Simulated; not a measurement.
# Infrared lines of MgS

Niningerite (MgS) in the cubic space group Fm3̄m; a = 5.129 Å. Zone-centre modes computed with LDA by linear response (a plane-wave cutoff of 420 eV and 8 × 8 × 8 k-points), at the computed lattice constants. Each line is drawn with a width of 12 cm⁻¹, chosen for the plot; the lines are those of transverse modes, and the longitudinal ones of polar modes lie higher.

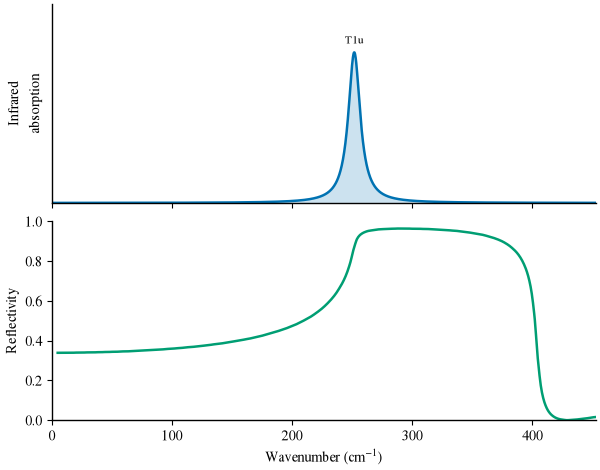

With two atoms in the primitive cell there are 3 optical modes. The two transverse ones lie at 251.9 cm⁻¹; the longitudinal one is lifted by its electric field. The vibrations raise the dielectric constant from 5.59 (electrons alone) to 14.34. By the Lyddane–Sachs–Teller relation the longitudinal partner of the single infrared mode then lies at 404 cm⁻¹. More than 80 % of the light is reflected from about 250 to 390 cm⁻¹: the reststrahlen band. The reflectivity treats each mode as an oscillator whose damping is assumed to be 2 % of its frequency.

The run (DFPT phonons, LDA, MgS, 2 atoms, k-mesh 8×8×8, cutoff 420 eV) took 12 s on 4 threads of Arm Neoverse N1, shared host.
